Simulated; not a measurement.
# Charge states of Mg_i in MgH₂

A Mg interstitial, placed in a void with 6 neighbours (Mg_i) in MgH₂ (Pbcn), in a supercell of 96 atoms, by PBEsol. Zero on the horizontal axis is the valence edge.

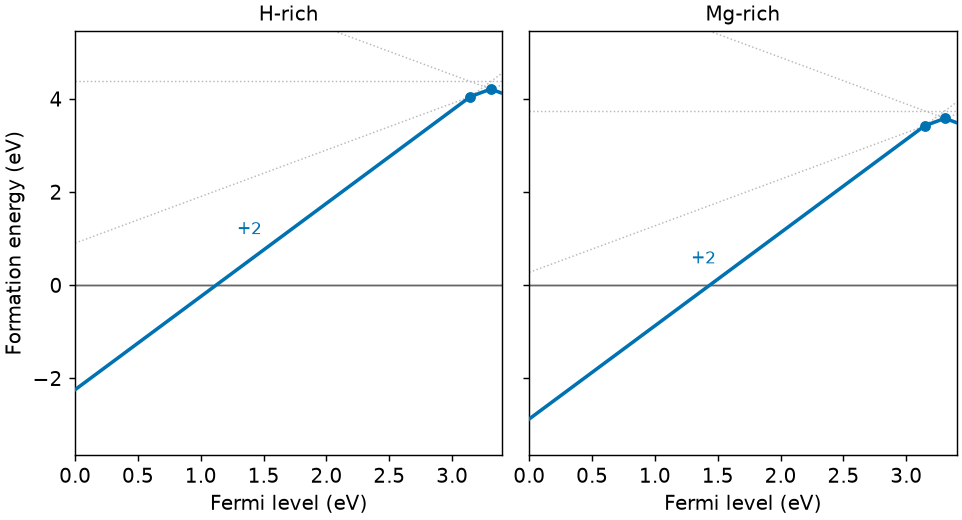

As the Fermi level rises through the gap, the lowest state goes +2 → +1 → −1. The transition levels are ε(+2/+1) = 3.15 eV and ε(+1/−1) = 3.31 eV above the valence edge. 0 is never the lowest state: the defect goes from +1 straight to −1, which is called negative-U behaviour. ε(+1/−1) lies so close to a band edge that a cell of 96 atoms can't tell it from a shallow level. The range of +1 is narrower than the shift that the finite-size corrections give these levels, so it is uncertain. Going from H-rich to Mg-rich conditions lowers all formation energies by 0.63 eV and leaves the transition levels where they are. Dotted lines continue the other charge states. Under H-rich and Mg-rich conditions the energy falls below zero for some positions of the Fermi level, where the crystal would take up the defect by itself. Compounds other than the host aren't considered in these limits. Charge states from +2 to −1 were run. Only this site was run; in some charge states another one may be lower. The corrections for finite cell size reach 1.06 eV. PBEsol gives a gap of 3.40 eV, probably less than the measured one, and it can misplace deep levels by an eV or more. The host's structure is taken as given; whether MgH₂ has it at room conditions isn't tested.

Values given without a source come from calculations.

Wall times in the study that this comes from, which may hold more runs than are used here, all on 4 threads of Arm Neoverse V2, shared host:

| run | level | formula | atoms | charge | k-mesh | cutoff | runs | wall time |
| --- | --- | --- | --- | --- | --- | --- | --- | --- |
| relaxation of atoms | PBEsol, spin-polarised | Mg33H64 | 97 | -1 | 1×1×1 | 420 eV | 1 | 6.4 min |
| relaxation of atoms | PBEsol | Mg33H64 | 97 | 0 | 1×1×1 | 420 eV | 1 | 74 s |
| relaxation of atoms | PBEsol, spin-polarised | Mg33H64 | 97 | +1 | 1×1×1 | 420 eV | 1 | 2 min |
| relaxation of atoms | PBEsol | Mg33H64 | 97 | +2 | 1×1×1 | 420 eV | 1 | 50 s |
| relaxation of atoms | PBEsol, spin-polarised | Mg33H64 | 97 | 0 | 1×1×1 | 420 eV | 1 | 3.1 min |
| relaxation of atoms | PBEsol | MgH2 | 24 | 0 | 2×1×2 | 420 eV | 1 | 1.9 s |
| SCF and bands | PBEsol | MgH2 | 12 | 0 | 6×5×6 | 420 eV | 2 | 11 to 12 s each |
| SCF and fields at the nuclei, from a saved state | PBEsol, spin-polarised | Mg33H64 | 97 | -1 | 2×2×2 | 420 eV | 1 | 2.8 min |
| SCF, from a saved state | PBEsol | Mg33H64 | 97 | 0 | 2×2×2 | 420 eV | 4 | 59 to 75 s each |
| SCF and fields at the nuclei, from a saved state | PBEsol, spin-polarised | Mg33H64 | 97 | +1 | 2×2×2 | 420 eV | 1 | 2.9 min |
| SCF, from a saved state | PBEsol | Mg33H64 | 97 | +2 | 2×2×2 | 420 eV | 1 | 69 s |
| SCF and fields at the nuclei, from a saved state | PBEsol, spin-polarised | Mg33H64 | 97 | 0 | 2×2×2 | 420 eV | 1 | 3.1 min |
| SCF | PBEsol | MgH2 | 24 | 0 | 4×2×4 | 420 eV | 1 | 1.6 s |
| place-levels (post-processing) | PBEsol | Mg33H64 | 97 | 0 | – | – | 1 | 0.61 s |

Each time is that of one step. Some steps read the files of earlier runs, which need not all be listed here.
